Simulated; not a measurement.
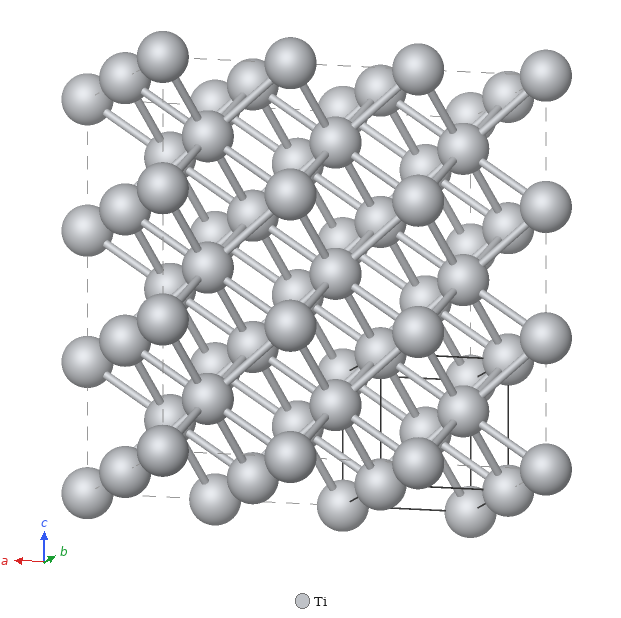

Crystal structure, ball-and-stick style, seen from a general direction. One conventional unit cell is drawn solid; the view covers 3×2×3 cells.

Caption:

The element is titanium. The atoms follow space group Im-3m (No. 229); the Bravais lattice is body-centred cubic. It adopts the structure known as body-centred cubic (W type). The cell holds two atoms. Ti is linked to eight Ti in a cubic arrangement. Not all metal-metal contacts are counted. The bonds build a three-dimensional framework.

It goes back to a measured structure from the Crystallography Open Database. Earlier steps of the study may have refined or changed the cell and positions. It was run through an electronic-structure code as a DFT input.

The r2SCAN single point behind this (2 atoms in its input) took 27 s on one thread of AMD EPYC (Zen 3), with a peak memory of 0.5 GiB. The host was shared with other jobs. The program was a development build.
